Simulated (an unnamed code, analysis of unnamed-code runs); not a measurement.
# P_i (6-fold void) (−1) in a 54-atom cell of BP (F-43m), part 2 of 2

Wanted: the geometry of P_i (6-fold void) at charge −1 in BP (F-43m), and the states that it brings. We take a cell of 54 host atoms with 1 P put in.

unnamed code; plane-wave PAW DFT, PBE; relaxation and single points of a defect supercell at fixed charge in a uniform background.

So far. Step 2 (Relaxation, PBE): Among the atoms that came to bonding distance: P50–P8 2.41 Å (from 3.22).

**3. Single point on the relaxed structure**

Level of this step: plane-wave PAW DFT, PBE; single point of a charged defect supercell on the structure relaxed with PBE; PAW set soft_1 (unnamed code).

Defect states can disperse in a cell of this size, so the energy is taken again at a 2×2×2 shifted mesh, on the relaxed structure. This run also reports how far each state near the gap is spread.

The sampling is now a 2×2×2 shifted mesh.

qm1.point/input.yaml

```yaml
crystal:
  checkpoint: "../qm1.relax_smeared.run"
  host: checkpoint
total_charge: -1
basis:
  ecutwfc: 420
  xc_grid: 2
hamiltonian:
  xc: pbe
  pseudopotentials: { kind: paw, paw: { folder: soft_1 } }
kpoints:
  mp_grid: { grid: [2, 2, 2], shift: [0.5, 0.5, 0.5] }
scf:
  occupations: { method: fermi_dirac, width: 0.01 }
  max_iter: 100
output:
  forces: true
  eigenvalues: true
  charged_corrections:
    epsilon: 9.31
    static_epsilon: 9.42
    defect_position: [0.791667, 0.125, 0.291667]
  eigenstates: { localisation: true }
  populations: true
  band_densities: [{ bands: [v1, v1] }, { bands: [c1, c1] }]
  write_density: true
  write_potential: true
  volumetric_format: npy
  elf: true
checkpoint:
  read: "../qm1.relax_smeared.run"
  write: "../qm1.point.run"
  compress: false
  write_wavefunctions: false
  write_every: 100000
```

The run is started by

```bash
$ dft run input.yaml --threads 4 --pin off --max-ram 7536MiB --backend cpu --events-out ev --progress --plain --runs-dir out
```

Numbers of over 12 decimals in the logs are rounded to 6 here.

What it wrote:

```text
[...]
Warning: the atoms were moved onto the symmetric positions of the space group found under crystal.symmetry.tolerance 1.0e-5 (fractional; [...]
Warning: crystal.symmetry: narrowed to the stabiliser of the k-point mesh — unitary ops 2 → 1; [...]
Warning: checkpoint.read: the run can stay near the saved state's solution: 51 site(s) moved relative to the saved geometry (max |Δs| = 8.630e-6 fractional); [...]
crystal.checkpoint: the structure is that of <dir>, a `relax` run, at its step 14: its result, under pbe at a charge of -1 e; 55 atoms read, 0 with a starting moment; crystal.structure_sha256 for this input is
[...]
Crystal: 55 atoms, lattice volume = 635.029 Å³
Basis set: ecut = 420 eV, 12339 PW (Γ), exchange–correlation on 144×144×144 points (8 copies of the dense FFT grid, shifted against one another)
Bands: 166, of which v1, the nominal top of the filled ones, is band 111 counted from 1 (110 counted from 0)
Symmetry: 1 space group operations
k-points: 4 of 8 (time reversal used)
[...]
iter 1 solved again at ethr=1.92e-4 eV; its pass at ethr=3.10e-3 eV (dr2=4.25e-1 eV) is discarded
[...]
SCF iter   7: F=-25373.955918 eV  HF=-25373.955918 eV  |F-HF|=3.10e-8  |Δ(HF+E_count)|=   8.52e-7  Δρ=2.48e-6  dr2=5.06e-8  ethr=4.50e-11  ⟨swp⟩=15.8  Hψ=5089  notcnv=0
SCF 1 converged in 7 iterations: F = -25373.955918 eV  dr2 = 5.06e-8
[...]
SCF converged after 7 iterations
Free energy (F): -25373.955918 eV
[...]
Internal energy: -25373.955918 eV  (E = F + TS)
E sigma→0 (E₀):  -25373.955918 eV
Fermi energy:    10.542607 eV
[...]
--- Forces (eV/Å), atoms counted from 1 ---
  atom   1  B     -0.24992712    -0.21791726    -0.08207980
  atom   2  P     -0.01300076    -0.08795952    -0.01904552
  atom   3  B      0.27482870     0.20029754    -0.02936983
  [... 3 atoms left out ...]
  atom   7  B      0.04644019    -0.06957285     0.14204408
  [... 12 atoms left out ...]
  atom  20  P      0.13447992    -0.42886781    -0.24216097
  [... 17 atoms left out ...]
  atom  38  P      0.03393903     0.19893022     0.27514226
  atom  39  B     -0.24253008     0.00359278    -0.27095325
  [... 2 atoms left out ...]
  atom  42  P     -0.10243782    -0.10176645     0.09498019
  atom  43  B      0.02927959    -0.12216021     0.04967167
  [... 1 atom left out ...]
  atom  45  B      0.17297136    -0.02576924     0.09158615
  [... 4 atoms left out ...]
  atom  50  P      0.27983641    -0.19629311     0.04141826
  [... 4 atoms left out ...]
  atom  55  P     -0.35416779     0.21096021     0.06559221
  max |Σ_I F_I| component: 3.01e-5 eV/Å
--- Charged-cell corrections in eV (Makov–Payne, q = -1.000 e, ε = 9.310 of the electrons, 9.420 with the ions) ---
[...]
E_corr1          = +0.259865  (monopole, q²α_M/2εL)
  F Makov-Payne    = n/a  (the rows are of the electrons' constant alone; dft place-levels tells what screens the charge)
[...]
--- Band table (eV) ---
[...]
[... further k-points left out ...]
--- Löwdin populations: 55 sites ---
  site symbol       q [e]
     0      B      3.6561
     1      P      4.3132
     2      B      3.6554
  [... 3 atoms left out ...]
     6      B      3.6408
  [... 12 atoms left out ...]
    19      P      4.2605
  [... 17 atoms left out ...]
    37      P      4.2607
    38      B      3.6989
  [... 2 atoms left out ...]
    41      P      4.3321
    42      B      3.6417
  [... 1 atom left out ...]
    44      B      3.6466
  [... 4 atoms left out ...]
    49      P      4.6710
  [... 4 atoms left out ...]
    54      P      4.6637
  spilling = 0.009150 (of n_electrons = 222.000000)
--- Band densities, each state counted as filled ---
  window                                       electrons  max residual (eV)  cut levels
  bands: [v1, v1]                               2.000000             2.5e-9           0
  bands: [c1, c1]                               2.000000             2.5e-4           0
```

Elapsed: 53 s, on 4 threads of Arm Neoverse N1, shared host; peak memory 2.1 GiB.

Under PBE at a 2×2×2 shifted mesh the largest force component on this structure is 0.43 eV/Å, so it isn't at rest in these settings.

From eigenstates.tsv, first k-point; energies on the run's zero. The participation number counts the atoms that a state is spread over, of 55; bands count from 0.

```csv
spin,band,energy (eV),occupation,participation,largest share on,share
both,105,8.366,2.00,51.7,B39,0.03
both,106,8.720,2.00,19.8,P50,0.16
both,107,8.975,2.00,31.7,P55,0.11
both,108,9.183,2.00,51.3,B27,0.04
both,109,9.378,2.00,18.1,P55,0.19
both,110,9.755,2.00,11.6,P50,0.24
both,111,10.904,0.00,50.6,P50,0.04
both,112,11.071,0.00,51.5,P30,0.03
both,113,11.130,0.00,51.4,P30,0.03
both,114,11.289,0.00,50.8,P2,0.03
both,115,11.361,0.00,45.2,P24,0.04
```

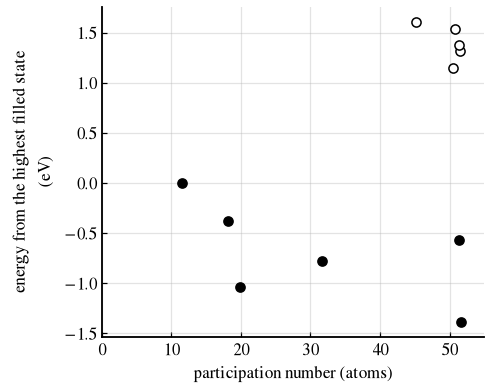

States next to the filling edge at the first k-point: energy against spread. Filled marks are occupied, open marks empty.

Under PBE at the first k-point of a 2×2×2 shifted mesh, the highest filled state is spread over 12 of 55 atoms, and the lowest empty one, 1.15 eV above it, is spread over 51 of 55 atoms.

Valence electrons by atom (Löwdin), nearest atoms first, with the excess over far atoms of the same element, which can also hold differences between inequivalent host sites (the log counts sites from 0):

```csv
atom,distance from the centre (Å),electrons,excess
P55,0.79,4.664,0.359
B3,1.90,3.655,0.008
B39,1.96,3.699,0.051
B45,1.97,3.647,-0.001
P20,1.97,4.261,-0.044
P38,1.99,4.261,-0.044
P50,2.77,4.671,0.366
P42,2.88,4.332,0.028
```

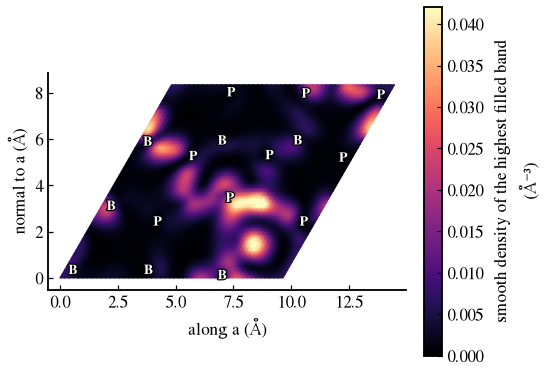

Smooth density of the highest filled band in the ab plane at fractional z = 0.292, through the centre, with atoms of P and B within 0.45 Å of it.

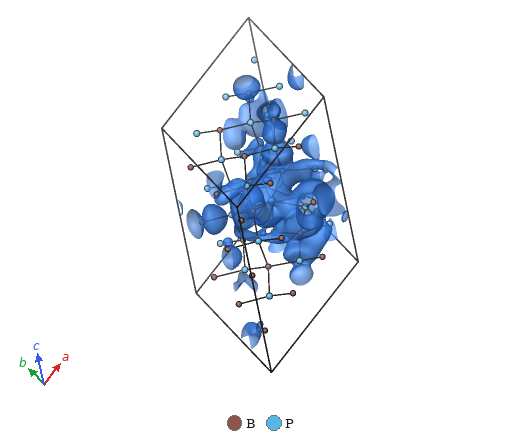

Surface of smooth density of the highest filled band = 0.0054 Å⁻³, which holds about 70 % of the integral of its size. Bonds to atoms that aren't drawn are left out.

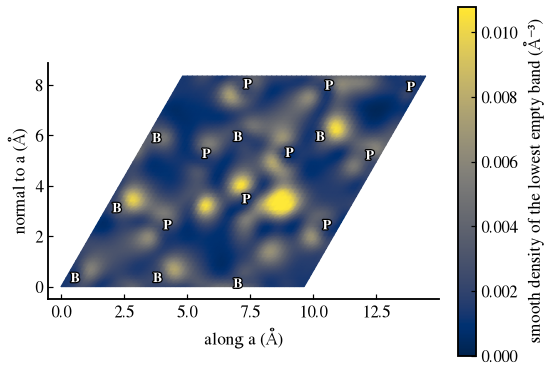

Smooth density of the lowest empty band in the ab plane at fractional z = 0.292, through the centre, with atoms of P and B within 0.45 Å of it.

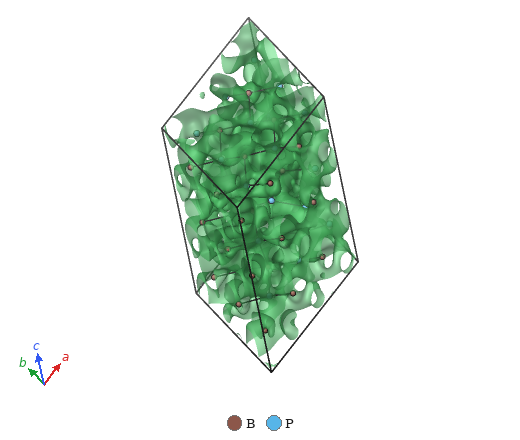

Surface of smooth density of the lowest empty band = 0.0028 Å⁻³, which holds about 70 % of the integral of its size. Bonds to atoms that aren't drawn are left out.

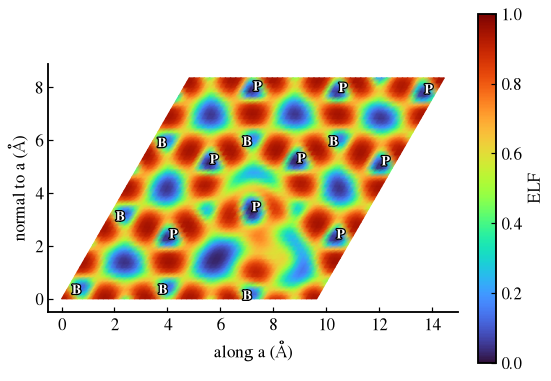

ELF in the ab plane at fractional z = 0.292, through the centre, with atoms of P and B within 0.45 Å of it. It is the smooth field of the valence electrons, not physical close to the nuclei.

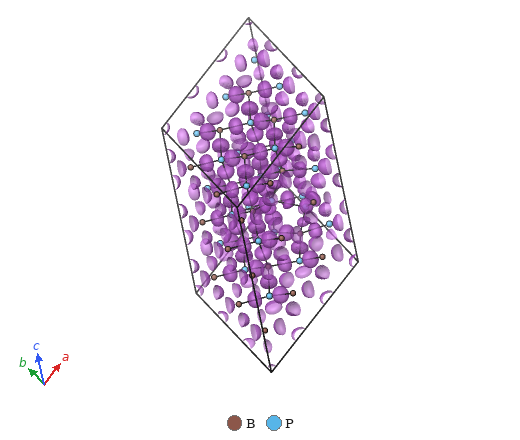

Surface of ELF = 0.85. Bonds to atoms that aren't drawn are left out.

From the caveats of place-levels on the PBE run of this state at a 2×2×2 shifted mesh, each cut to its opening words:

- charge −1: how wide its charge is, is not read beside other atoms or cores, and a band state would take no correction
- charge −1: its alignment with the host at atomic sites is doubtful: the mean over the far sites moves by +0.0827 eV from their farther parts to their nearer, more than [...]
- charge −1: the host's ions (past the first shell or, of a walk that freed a part, those that it held) aren't shown at rest: they stand up to 0.281 Å off their sites, [...]

**4. What came out**

```
charge                                                                 : −1
total moment                                                           : none, the run has no spin polarisation
energy gained in the first finished relaxation of this state as set up : 6.68 eV, from the start as set up
largest displacement from the places given at the start                : 1.04 Å
neighbours of P55                                                      : B 1.84, B 1.89, P 2.01, P 2.41, P 2.49, B 2.61 Å
highest filled state at the first k-point                              : spread over 12 of 55 atoms
lowest empty state at the first k-point                                : 1.15 eV above it, spread over 51 of 55 atoms
```

**Reading.** At charge −1 the cell relaxes by 6.68 eV from its start (a figure that depends in part on that start) in its first finished relaxation; after the last one (PBE) atoms stand up to 1.04 Å from the places given at the start; at the first k-point the highest filled state is spread over 12 of 55 atoms and the lowest empty one lies 1.15 eV above it. place-levels (PBE) holds charge −1 at 0 μB, and puts (0/−1) at 0.69 eV above the valence top, with a gap of 1.25 eV. The energy fell by 6.676 eV from the randomly displaced start; against the sites as typed, P50 ends farthest off, by 1.04 Å, once the mean shift is taken out. P55 ends 0.79 Å from where it was put, so the defect's name tells the start alone. Against a neutral run at the same places, place-levels reads the difference in charge as wide (1.57 Å where it is widest against the cell, wide from 1.36 Å); the carrier so read can be that of either run. Limits: PBE makes the gap too small and tends to spread out bound carriers; force components of up to 0.43 eV/Å remain in a run at the final settings.

[Logs are printed without paths, hosts, clocks, repeated set-up lines and the standing remarks that a program may print on its own settings, such as how far it seeks lower states.]

[Hosts, paths, dates, database ids (printed as entryN), source tags and the programs' standing remarks are cut or masked in the printed files.]

[A defect's name tells the site on which it was built; relaxed atoms can leave that site.]

[For some hosts the program warned that the k-mesh of the response run may be too coarse for force constants and the static dielectric constant; such warnings are not shown here.]
